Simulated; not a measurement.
System: EuCd, space group Pm-3m.

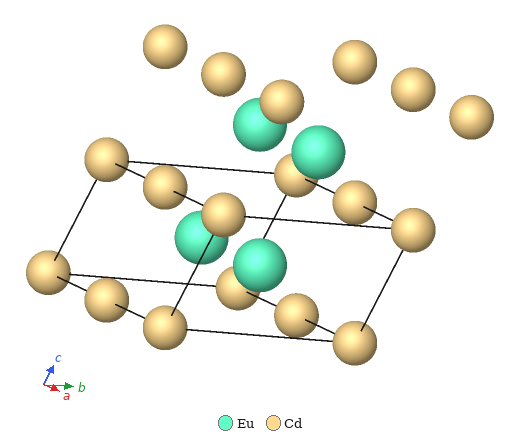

The structure (europium green, cadmium orange). 1×1×2 cells are drawn. Some periodic images of atoms are drawn too.

```
Eu Cd
1.0
     7.83371    0.00000    0.00000
     3.91685    3.91685    0.00000
     3.91685    0.00000    3.91685
Eu Cd
2 2
Direct
  0.75000 0.50000 0.50000
  0.25000 0.50000 0.50000
  0.00000 0.00000 0.00000
  0.50000 0.00000 0.00000
```

Level of theory: PBEsol with U = 6 eV on Eu f; plane-wave spin-polarised DFT, collinear, default PAW files, self-consistent single point. Settings: cutoff 420 eV, 5×10×10 k-mesh, Fermi-Dirac occupations, smearing width 0.1 eV, search for lower states off, initial order antiferro q=(1/2,1/2,1/2) +-, supercell matrix ([2, 0, 0], [1, 1, 0], [1, 0, 1]), start orbitals atoms, PAW set soft 2, starting moments 7 -7 0 0 μB. Functional: PBEsol with U = 6 eV on Eu f. The cell is a computed entry of a database, at its computed volume; whether it is the phase that this substance takes at low temperature was not checked, so the results belong to this structure alone. The program's own search for lower states was off in the run that this rests on. The 4f shell is half filled, so it carries no orbital moment to first order.

Question: Predict the site moment.

By Hund's rule a half-filled 4f shell holds seven parallel spins, so Eu carries about 7 μB. Opposed moments of equal size cancel, so the cell has no net moment. Symmetry leaves 2 kinds of site among the 4 atoms, and equivalent atoms carry values of equal size. Of the site moment by atom, the largest in size is 6.96 μB, on Eu1.

Site moment by atom:

| atom | site moment (μB) |
| --- | --- |
| Eu1 | 6.96 |
| Eu2 | -6.96 |
| Cd3 | 0.00 |
| Cd4 | 0.00 |

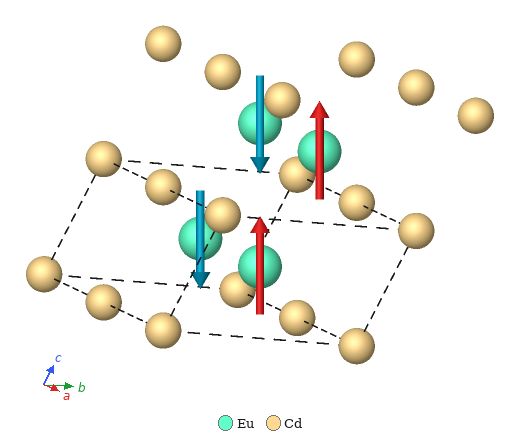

Site moment as arrows, the longest 6.96 μB. Up and down stand for the sign. Arrows give size and sign along the axis of quantisation, drawn up and down the page. The two directions have two colours. 1×1×2 cells are drawn.

Cost of the run (SCF, PBEsol+U, spin-polarised, EuCd, 4 atoms, k-mesh 5×10×10, cutoff 420 eV): 2.2 s of wall time on 4 threads of Intel Xeon 6975P-C (Granite Rapids), shared host.

[Logs and program files are shortened in this print: banners, set-up blocks, solver, clock and traceback lines can be left out without a mark of their own.]

[Logs are printed without paths, hosts, clocks, repeated set-up lines and the standing remarks that a program may print on its own settings, such as how far it seeks lower states.]

[Hosts, paths, dates, database ids (printed as entryN), source tags and the programs' standing remarks are cut or masked in the printed files.]

[Where a cell is said to come from a database of computed structures, the database is the Materials Project.]
